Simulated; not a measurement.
# BAs: further runs on a relaxed guess, part 4 of 4

Aim: for this structure of BAs, see whether it has a gap, which orbitals make up the states near it and how charge is shared, tighten the relaxation, compute its phonons and see how the gap depends on the level of theory.

DFT PBE, scalar-relativistic, plane waves, PAW. Earlier steps stand in the parts before.

### 8 Level of theory: r2SCAN

Contents of input.yaml:

```yaml
crystal:
  lattice:
    - [0.0, 2.4046893507, 2.4046893507]
    - [2.4046893507, 0.0, 2.4046893507]
    - [2.4046893507, 2.4046893507, 0.0]
  atoms:
    - { symbol: B, position: [0.25, 0.25, 0.25] }
    - { symbol: As, position: [0.5, 0.5, 0.5] }
basis:
  ecutwfc: 500
kpoints:
  mp_grid: { grid: [10, 10, 10] }
  band_path:
    path:
      - [[0.0, 0.0, 0.0], [-0.5, -0.5, 0.0], [-0.375, -0.375, 0.25]]
      - [[-0.375, 0.0, 0.375], [0.0, 0.0, 0.0], [0.0, 0.0, 0.5], [-0.5, -0.25, 0.25], [-0.5, -0.5, 0.0]]
    npoints: 14
hamiltonian:
  xc: r2scan
scf:
  occupations: { method: gaussian, width: 0.02 }
  n_extra_bands: 6
output:
  forces: true
  stress: true
  eigenvalues: true
  populations: true
  dos: { projected: true, de: 0.02, nscf_kmesh: { grid: [15, 15, 15] } }
  bader: true
```

On the command line:

```bash
$ dft run input.yaml --threads 1 --pin off --max-ram 2560MiB --backend cpu --events-out ev --progress --plain --runs-dir out
```

The log of the run:

```text
Warning: RAYON_NUM_THREADS=1 ignored (pool sized by the plan → 1); use --threads N
scf.n_extra_bands = 6 over 9 filled bands (N_el = 18.0): the run solves 15 bands
Engine: dft, x86_64-unknown-linux-gnu
Pseudopotentials: kind: paw
Pseudopotential: B, paw, valence charge 3, recommended cutoff 500 eV (meta_gga), B.paw
Pseudopotential: As, paw, valence charge 15, recommended cutoff 500 eV (meta_gga), As.paw
Functional definition: r2SCAN
  parameter k0 = 0.174
  parameter k1 = 0.065
  parameter a1 = 4.9479
  exchange = r2scan_x(k0 = k0, k1 = k1, a1 = a1)
  correlation = r2scan_c
Crystal: 2 atoms, lattice volume = 27.810 Å³
Basis set: ecut = 500 eV, 725 PW (Γ), exchange–correlation on 100×100×100 points (64 copies of the dense FFT grid, shifted against one another)
Bands: 15, of which v1, the nominal top of the filled ones, is band 9 counted from 1 (8 counted from 0)
Symmetry: 24 space group operations
Space group: F-43m (ITA 216), of the structure as read, at distance tolerance 3.0e-5 Å
k-points: 47 of 1000 (time reversal used)
Non-local potential: B, projectors of the file, l = 0: 2, l = 1: 2, l = 2: 1
Non-local potential: As, projectors of the file, l = 0: 2, l = 1: 2, l = 2: 3, l = 3: 1
PAW form: soft (Blöchl's): semilocal exchange-correlation on the pseudo side does not see the compensation charge
PAW frozen core: B, regenerated for the run's functional (the file was generated under x = pbe(κ = 0.804, μ = 0.2195149727645171), c = pbe(β = 0.06672455060314922))
PAW frozen core: As, regenerated for the run's functional (the file was generated under x = pbe(κ = 0.804, μ = 0.2195149727645171), c = pbe(β = 0.06672455060314922))
PAW one-centre angular grid: B, 302 points (default); XC on 160 Gauss nodes
PAW one-centre angular grid: As, 590 points (default); XC on 160 Gauss nodes
Initial density: superposition of atomic densities (neutral atoms: chi_scale 0, normalization atom), corrected by the library's trained network
Initial wavefunctions: pseudopotential atomic-orbital guess
Functional: x = r2scan, c = r2scan; τ floored in thin density (d = 2e-4 eV/Å³)
SCF iter   1: F=—  HF=-5021.315388 eV  |F-HF|=—  |Δ(HF+E_count)|=         —  Δρ=5.83e-3  dr2=1.07e-2  dr2_τ=8.97e-2  ethr=1.77e-3  ⟨swp⟩=5.9  Hψ=3809  notcnv=0
preconditioner: auto → none  [insulator: Δε(μ)=1.360 eV  Ē_g=15.346 eV  σ=0.020 eV  W_gap=1.00  n_scr=8 (ndim 8)  ℏωp=19.9 eV  f_vac=0.001  D(μ)=0.00/eV (n_scr^D=0)  ε∞_Penn≈2.7]
SCF iter   2: F=—  HF=-5021.338545 eV  |F-HF|=—  |Δ(HF+E_count)|=   2.32e-2  Δρ=2.42e-3  dr2=8.91e-4  dr2_τ=1.15e-4  ethr=5.97e-5  ⟨swp⟩=3.0  Hψ=1818  notcnv=0  defer=79
SCF iter   3: F=—  HF=-5021.338602 eV  |F-HF|=—  |Δ(HF+E_count)|=   5.78e-5  Δρ=1.32e-3  dr2=2.14e-4  dr2_τ=3.04e-6  ethr=4.95e-6  ⟨swp⟩=3.0  Hψ=1233  notcnv=0  defer=79
SCF iter   4: F=—  HF=-5021.338664 eV  |F-HF|=—  |Δ(HF+E_count)|=   6.11e-5  Δρ=1.07e-4  dr2=1.80e-6  dr2_τ=1.12e-7  ethr=1.19e-6  ⟨swp⟩=1.0  Hψ=626  notcnv=0  defer=79
SCF iter   5: F=—  HF=-5021.338664 eV  |F-HF|=—  |Δ(HF+E_count)|=   6.19e-7  Δρ=1.77e-5  dr2=4.50e-8  dr2_τ=3.17e-9  ethr=1.00e-8  ⟨swp⟩=2.0  Hψ=769  notcnv=0  defer=79
SCF iter   6: F=-5021.338664 eV  HF=-5021.338664 eV  |F-HF|=1.80e-9  |Δ(HF+E_count)|=   8.24e-9  Δρ=7.83e-6  dr2=1.04e-8  dr2_τ=2.81e-10  ethr=2.50e-10  ⟨swp⟩=6.3  Hψ=3078  notcnv=0
SCF 1 converged in 6 iterations: F = -5021.338664 eV  dr2 = 1.04e-8
NSCF: frozen V_eff on 86 k-points
NSCF: frozen V_eff on 120 k-points
SCF converged after 6 iterations
Free energy (F): -5021.338664 eV
Harris-Foulkes:  -5021.338664 eV  (|F-HF|=1.80e-9)
Internal energy: -5021.338664 eV  (E = F + TS)
E sigma→0 (E₀):  -5021.338664 eV
Fermi energy:    11.409723 eV
--- Per-component energies (eV) ---
  E_band       = -227.483679
  E_kinetic    = 150.698836
  E_local      = -1712.057713  (includes V_loc(G=0)·N_el)
  E_nonlocal   = -657.658286
  E_hartree    = 947.791923
  E_xc         = -105.339914
  E_vxc        = -125.176711  (∫ρ·V_xc dr)
  E_paw        = -1929.141278  (= ΣΔE_a)
  E_vpaw       = 214.888820  (= ΣTr[D̂ρ^β])
  E_aug_tail   = -0.000007  (compensation charges beyond the density's cutoff)
  E_vtau       = 6.236004  (kinetic-family band-sum trace: ∫τ·v_τ [+ j·A + Jᵃ·Aᵃ] dr)
  E_ewald      = -1714.156375
  E_core_change = -1.475850  (= ΣΔE_core)
  E_smearing   = -0.000000  (= −TS)
  E_closure    = -0.000000  (closes the sum)
  Σ components = -5021.338664   (vs F -5021.338664, Δ=0.00e0)
--- Forces (eV/Å), atoms counted from 1 ---
  atom   1  B      0.00000000    -0.00000000    -0.00000000
  atom   2  As     0.00000000    -0.00000000    -0.00000000
  max |Σ_I F_I| component: 5.26e-16 eV/Å
--- Stress (GPa, compression-positive) ---
       -2.178101       0.000000      -0.000000
        0.000000      -2.178101       0.000000
       -0.000000       0.000000      -2.178101
  P = ⅓ Tr σ = -2.1781 GPa (-21.781 kbar)
--- Band table (eV; the first three rows and the last of 47) ---
  k-point 0: bands = ["-25.8751", "-25.8751", "-25.8751", "-25.8480", "-25.8480", "-5.2591", "10.7143", "10.7143", "10.7143", "14.1333", "14.1333", "14.1333", "15.5652", "21.0007", "24.2565"]
  k-point 1: bands = ["-25.8748", "-25.8743", "-25.8743", "-25.8480", "-25.8480", "-5.0894", "9.2546", "10.3996", "10.3996", "14.3228", "14.5496", "14.5496", "16.4936", "21.6406", "23.2004"]
  k-point 2: bands = ["-25.8740", "-25.8724", "-25.8724", "-25.8477", "-25.8477", "-4.5894", "6.8030", "9.7996", "9.7996", "14.1056", "15.3065", "15.3065", "18.2857", "22.4622", "22.4622"]
  k-point 46: bands = ["-25.8737", "-25.8656", "-25.8588", "-25.8513", "-25.8443", "-0.7643", "2.1537", "5.2294", "5.4883", "15.5865", "15.9187", "18.8828", "19.0757", "23.7536", "26.9728"]
--- Löwdin populations: 2 sites ---
  site symbol       q [e]
     0      B      3.5626
     1     As     14.3966
  spilling = 0.002270 (of n_electrons = 18.000000)
--- Bader charges: 2 sites ---
  site symbol  charge [e]  shift [e]
     0      B      0.2040     0.0159
     1     As     -0.2040     0.0159
  estimated error of the sums over rays = 4.7e-4 e
```

It took 83 s on 1 thread of Intel Xeon at 2.50GHz (Skylake/Cascade Lake), shared host; peak memory 0.4 GiB.

By site:

| atom | Löwdin electrons | Bader charge (e) | Bader volume (Å³) |
| --- | --- | --- | --- |
| B1 | 3.56 | +0.20 | 8.9 |
| As2 | 14.40 | -0.20 | 18.9 |

bands.tsv at the labelled points (eV, zero at the valence-band top; the bands nearest the gap):

```tsv
point	band 7	band 8	band 9	band 10	band 11	band 12	band 13
Γ	0.00	0.00	0.00	3.42	3.42	3.42	4.85
X	-8.95	-4.22	-4.22	1.63	1.71	11.99	11.99
U	-8.57	-6.08	-3.61	2.29	5.92	9.68	10.24
K	-8.57	-6.08	-3.61	2.29	5.92	9.68	10.24
Γ	0.00	0.00	0.00	3.42	3.42	3.42	4.85
L	-9.09	-1.90	-1.90	2.84	5.04	5.04	9.54
W	-8.51	-5.61	-5.31	5.70	6.35	7.15	7.28
X	-8.95	-4.22	-4.22	1.63	1.71	11.99	11.99
```

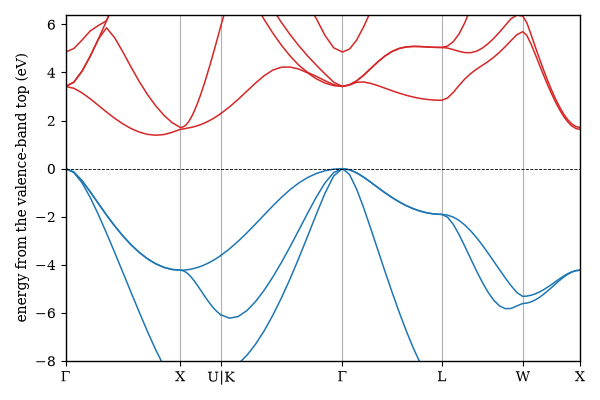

Bands along the path; filled bands blue, empty bands red. Deeper bands lie below the window drawn.

Counts of states by energy window (eV from the valence-band top), total and by projection:

```csv
from,to,total,B 2s,B 2p,As 4s,As 4p
-8,-7,0.45,0.11,0.08,0.05,0.21
-7,-6,0.29,0.05,0.07,0.03,0.13
-6,-5,0.78,0.05,0.30,0.03,0.40
-5,-4,0.96,0.05,0.40,0.03,0.47
-4,-3,1.06,0.03,0.48,0.02,0.53
-3,-2,0.94,0.02,0.44,0.01,0.46
-2,-1,0.48,0.01,0.23,0.00,0.23
-1,0,0.14,0.00,0.07,0.00,0.07
0,1,0.00,0.00,0.00,0.00,0.00
1,2,0.10,0.02,0.03,0.01,0.02
2,3,0.50,0.08,0.18,0.06,0.12
3,4,1.26,0.20,0.46,0.17,0.27
4,5,0.91,0.09,0.34,0.07,0.27
5,6,1.29,0.15,0.41,0.09,0.43
6,7,0.98,0.08,0.34,0.07,0.30
```

Below -8 eV lie 13 or so more states.

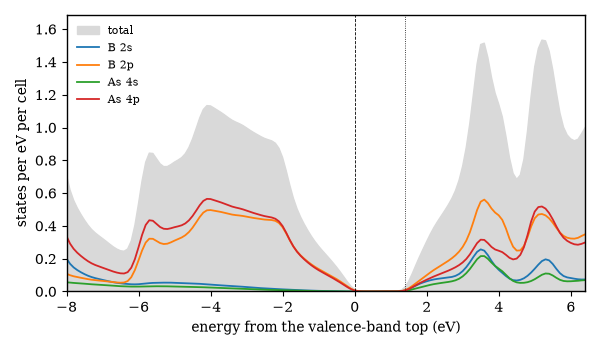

Total and projected density of states, smoothed over about 0.40 eV. The dotted line marks the lowest empty level found on the path.

### 9 Band edges anywhere in the zone (r2SCAN)

Contents of input.yaml:

```yaml
crystal:
  lattice:
    - [0.0, 2.4046893507, 2.4046893507]
    - [2.4046893507, 0.0, 2.4046893507]
    - [2.4046893507, 2.4046893507, 0.0]
  atoms:
    - { symbol: B, position: [0.25, 0.25, 0.25] }
    - { symbol: As, position: [0.5, 0.5, 0.5] }
basis:
  ecutwfc: 500
kpoints:
  mp_grid: { grid: [10, 10, 10] }
  band_path: { path: [VBM, CBM], npoints: 2 }
hamiltonian:
  xc: r2scan
scf:
  occupations: { method: gaussian, width: 0.02 }
output:
  forces: false
  stress: false
  eigenvalues: true
checkpoint:
  read: start.run
  write: ck
  compress: false
  write_wavefunctions: false
  write_every: 100000
```

On the command line:

```bash
$ dft run input.yaml --threads 1 --pin off --max-ram 2560MiB --backend cpu --events-out ev --progress --plain --runs-dir out
```

The log of the run, shortened:

```text
Warning: RAYON_NUM_THREADS=1 ignored (pool sized by the plan → 1); use --threads N
[...]
[... 4 set-up lines as earlier in the session ...]
[...]
Crystal: 2 atoms, lattice volume = 27.810 Å³
[...]
NSCF: frozen V_eff on 4 k-points
NSCF: frozen V_eff on 6 k-points
NSCF: frozen V_eff on 4 k-points
NSCF: frozen V_eff on 6 k-points
NSCF: frozen V_eff on 4 k-points
NSCF: frozen V_eff on 3 k-points
SCF converged after 2 iterations
Free energy (F): -5021.338664 eV
[...]
E sigma→0 (E₀):  -5021.338664 eV
Fermi energy:    11.409723 eV
[...]
--- Band table (eV; the first three rows and the last of 47) ---
  k-point 0: bands = ["-25.8752", "-25.8752", "-25.8752", "-25.8481", "-25.8481", "-5.2591", "10.7143", "10.7143", "10.7143", "14.1332", "14.1332", "14.1332", "15.5652"]
[...]
```

Wall time 16 s (1 thread of Intel Xeon at 2.50GHz (Skylake/Cascade Lake), shared host); peak memory 0.36 GiB.

start.run is the saved state of the run that this one goes on from.

### 10 Levels beside the edges (r2SCAN)

Contents of input.yaml:

```yaml
crystal:
  lattice:
    - [0.0, 2.4046893507, 2.4046893507]
    - [2.4046893507, 0.0, 2.4046893507]
    - [2.4046893507, 2.4046893507, 0.0]
  atoms:
    - { symbol: B, position: [0.25, 0.25, 0.25] }
    - { symbol: As, position: [0.5, 0.5, 0.5] }
basis:
  ecutwfc: 500
kpoints:
  mp_grid: { grid: [10, 10, 10] }
hamiltonian:
  xc: r2scan
scf:
  occupations: { method: gaussian, width: 0.02 }
output:
  forces: false
  stress: false
  eigenvalues: true
  eigenstates:
    kpoints:
      - [0.0, 0.0, 0.0]
      - [0.0, 0.007654364, 0.007654364]
      - [0.0, -0.007654364, -0.007654364]
      - [0.007654364, 0.0, 0.007654364]
      - [-0.007654364, 0.0, -0.007654364]
      - [0.007654364, 0.007654364, 0.0]
      - [-0.007654364, -0.007654364, 0.0]
      - [0.005412453, 0.005412453, 0.010824905]
      - [-0.005412453, -0.005412453, -0.010824905]
      - [0.005412453, 0.010824905, 0.005412453]
      - [-0.005412453, -0.010824905, -0.005412453]
      - [0.010824905, 0.005412453, 0.005412453]
      - [-0.010824905, -0.005412453, -0.005412453]
      - [0.008838498, 0.008838498, 0.008838498]
      - [-0.008838498, -0.008838498, -0.008838498]
      - [0.0, 0.395833, 0.395833]
      - [0.0, 0.403487364, 0.403487364]
      - [0.0, 0.388178636, 0.388178636]
      - [0.007654364, 0.395833, 0.403487364]
      - [-0.007654364, 0.395833, 0.388178636]
      - [0.007654364, 0.403487364, 0.395833]
      - [-0.007654364, 0.388178636, 0.395833]
      - [0.005412453, 0.401245453, 0.406657905]
      - [-0.005412453, 0.390420547, 0.385008095]
      - [0.005412453, 0.406657905, 0.401245453]
      - [-0.005412453, 0.385008095, 0.390420547]
      - [0.010824905, 0.401245453, 0.401245453]
      - [-0.010824905, 0.390420547, 0.390420547]
      - [0.008838498, 0.404671498, 0.404671498]
      - [-0.008838498, 0.386994502, 0.386994502]
    e_range: [-2.890732, 2.890732]
checkpoint:
  read: start.run
  write: ck
  compress: false
  write_wavefunctions: false
  write_every: 100000
```

On the command line:

```bash
$ dft run input.yaml --threads 1 --pin off --max-ram 2560MiB --backend cpu --events-out ev --progress --plain --runs-dir out
```

The log of the run:

```text
Warning: RAYON_NUM_THREADS=1 ignored (pool sized by the plan → 1); use --threads N
[... 10 set-up lines as earlier in the session ...]
Crystal: 2 atoms, lattice volume = 27.810 Å³
Basis set: ecut = 500 eV, 725 PW (Γ), exchange–correlation on 100×100×100 points (64 copies of the dense FFT grid, shifted against one another)
Bands: 13, of which v1, the nominal top of the filled ones, is band 9 counted from 1 (8 counted from 0)
[... 2 set-up lines as earlier in the session ...]
k-points: 47 of 1000 (time reversal used)
[... 7 set-up lines as earlier in the session ...]
Initial density: read from a saved state, or passed on in memory by an earlier SCF of this step, an earlier step, the calling program or the single point that the run made first
Stability of the state it starts from, as read at its close in the unpolarized treatment: not read negative (Ritz values of 1 − χ₀K, real part plus size of imaginary part, from 0.92 to 2.1, by its mixing steps under the symmetry group of the SCF that read it)
[... 2 set-up lines as earlier in the session ...]
iter 1 solved again at ethr=2.69e-8 eV; its pass at ethr=3.10e-3 eV (dr2=4.84e-6 eV) is discarded
SCF iter   1: F=—  HF=-5021.338664 eV  |F-HF|=—  |Δ(HF+E_count)|=         —  Δρ=7.74e-6  dr2=9.99e-9  dr2_τ=2.65e-10  ethr=2.69e-8  ⟨swp⟩=3.0  Hψ=5044  notcnv=0
preconditioner: auto → none  [insulator: Δε(μ)=1.391 eV  Ē_g=12.997 eV  σ=0.020 eV  W_gap=1.00  n_scr=8 (ndim 8)  ℏωp=19.9 eV  f_vac=0.002  D(μ)=0.00/eV (n_scr^D=0)  ε∞_Penn≈3.3]
SCF iter   2: F=-5021.338664 eV  HF=-5021.338664 eV  |F-HF|=1.39e-9  |Δ(HF+E_count)|=  2.46e-10  Δρ=3.37e-6  dr2=1.24e-9  dr2_τ=1.30e-10  ethr=5.55e-11  ⟨swp⟩=3.7  Hψ=1907  notcnv=0
SCF 1 converged in 2 iterations: F = -5021.338664 eV  dr2 = 1.24e-9
NSCF: frozen V_eff on 30 k-points
SCF converged after 2 iterations
Free energy (F): -5021.338664 eV
Harris-Foulkes:  -5021.338664 eV  (|F-HF|=1.39e-9)
Internal energy: -5021.338664 eV  (E = F + TS)
E sigma→0 (E₀):  -5021.338664 eV
Fermi energy:    11.409723 eV
--- Per-component energies (eV) ---
  E_band       = -227.485050
  E_kinetic    = 150.698727
  E_local      = -1712.058575  (includes V_loc(G=0)·N_el)
  E_nonlocal   = -657.658821
  E_hartree    = 947.792959
  E_xc         = -105.339957
  E_vxc        = -125.176768  (∫ρ·V_xc dr)
  E_paw        = -1929.140766  (= ΣΔE_a)
  E_vpaw       = 214.888749  (= ΣTr[D̂ρ^β])
  E_aug_tail   = -0.000007  (compensation charges beyond the density's cutoff)
  E_vtau       = 6.236007  (kinetic-family band-sum trace: ∫τ·v_τ [+ j·A + Jᵃ·Aᵃ] dr)
  E_ewald      = -1714.156375
  E_core_change = -1.475850  (= ΣΔE_core)
  E_smearing   = -0.000000  (= −TS)
  E_closure    = -0.000000  (closes the sum)
  Σ components = -5021.338664   (vs F -5021.338664, Δ=0.00e0)
--- Band table (eV; the first three rows and the last of 47) ---
  k-point 0: bands = ["-25.8752", "-25.8752", "-25.8752", "-25.8481", "-25.8481", "-5.2591", "10.7143", "10.7143", "10.7143", "14.1332", "14.1332", "14.1332", "15.5652"]
  k-point 1: bands = ["-25.8749", "-25.8744", "-25.8744", "-25.8481", "-25.8481", "-5.0895", "9.2546", "10.3996", "10.3996", "14.3228", "14.5495", "14.5495", "16.4937"]
  k-point 2: bands = ["-25.8741", "-25.8725", "-25.8725", "-25.8478", "-25.8478", "-4.5894", "6.8030", "9.7996", "9.7996", "14.1056", "15.3065", "15.3065", "18.2857"]
  k-point 46: bands = ["-25.8738", "-25.8658", "-25.8589", "-25.8514", "-25.8445", "-0.7644", "2.1537", "5.2293", "5.4883", "15.5865", "15.9187", "18.8828", "19.0757"]
```

Wall time 9.5 s (1 thread of Intel Xeon at 2.50GHz (Skylake/Cascade Lake), shared host); peak memory 0.36 GiB.

The search puts the valence top at k = (0.000, 0.000, 0.000) and the conduction bottom at (0.000, 0.396, 0.396), 1.39 eV apart.

Effective masses from the curvature, by central differences over 0.02 1/Å, in electron masses along Cartesian directions (n/a: flat, of the wrong sign, or not an extremum):

| carrier | band | x | y | z | [110] | [101] | [011] | [111] |
| --- | --- | --- | --- | --- | --- | --- | --- | --- |
| hole | 9 | 0.22 | 0.22 | 0.22 | 1.75 | 1.75 | 1.75 | 0.53 |
| hole | 8 | 0.22 | 0.22 | 0.22 | 0.22 | 0.22 | 0.22 | 0.53 |
| hole | 7 | 0.20 | 0.20 | 0.20 | 0.11 | 0.11 | 0.11 | 0.10 |
| electron | 10 | 1.07 | 0.21 | 0.21 | 0.35 | 0.35 | 0.21 | 0.29 |

Spin-orbit coupling is left out. With atoms this heavy it can split or remix the bands at the edges, so these masses can change.

### 11 The levels side by side

| level | gap (eV) | pressure (GPa) | CPU time | against the first |
| --- | --- | --- | --- | --- |
| PBE | 1.20 | 0.0 | 55 s | × 1 |
| r2SCAN | 1.39 | -2.2 | 83 s | × 1.5 |

All at the geometry relaxed with the first.

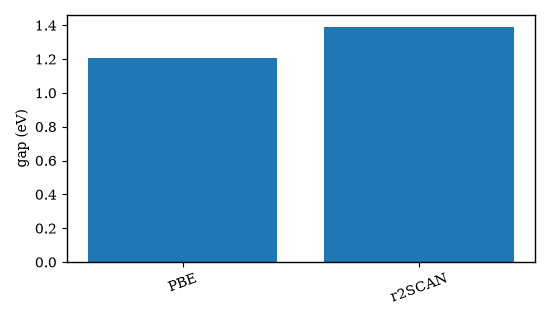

The gap at each level.

### 12 Summary of results

This closing draws on all 4 parts.

| quantity | value |
| --- | --- |
| gap | 1.20 eV, indirect on the path |
| Bader charges | B +0.12, As -0.12 e |
| highest frequency on the q mesh (Γ without the LO field) | 713 cm⁻¹ |
| zero-point energy | 79.2 meV/atom |
| S and C_V at 300 K | 1.94 and 2.09 k_B/atom |
| gap (r2SCAN) | 1.39 eV, indirect on the path |
| Bader charges (r2SCAN) | B +0.20, As -0.20 e |
| gap over the zone (r2SCAN) | 1.39 eV, indirect |
| valence top, conduction bottom (fractional k) (r2SCAN) | (0.000, 0.000, 0.000), (0.000, 0.396, 0.396) |
| hole masses (r2SCAN) | 0.10 to 1.75 m0 along the directions sampled |
| electron masses (r2SCAN) | 0.21 to 1.07 m0 along the directions sampled |

In words: It has a gap of 1.20 eV, with the valence top at Γ and the conduction bottom between Γ and X on the path. Of the projected weight, the top eV of the valence band is B 2p (53 %) and As 4p (45 %), and the lowest eV of the conduction band B 2p (39 %) and As 4p (25 %). Measured gap of BAs: 1.82 eV (indirect; 300 K; “Basic Physical Properties of Cubic Boron Arsenide”, 2019, arxiv:1911.11281). This calculation gives 1.20 eV (-0.62 eV). It is a Kohn-Sham gap, without temperature or zero-point motion. Semilocal functionals usually fall short of measured gaps. Charge transfer is small (Bader charges of 0.2 e at most), and the ELF peak on the B–As line marks a shared pair. No mode on the 4×4×4 mesh is imaginary. At 300 K the heat capacity has reached 70 % of the Dulong–Petit value: stiff, high modes are still partly frozen out. The gap runs from 1.20 eV with PBE to 1.39 eV with r2SCAN. At this fixed cell r2SCAN gives -2.2 GPa, so it would relax to a smaller volume. Against the measured 1.82 eV the levels miss by -0.62 eV (PBE), -0.43 eV (r2SCAN). Against the measured lattice constant a of BAs, 4.77659 Å (299.8 K; powder; “Thermal expansion coefficients of high thermal conducting BAs and BP materials”, 2019, arxiv:1906.04101), the calculated 4.809 Å is off by +0.7 %. 4 values of this kind are on record (4.7741 to 4.7776 Å); this one was drawn at random among those near their median, those with a stated uncertainty first. That is the cell relaxed with PBE. The calculation is for a static lattice.
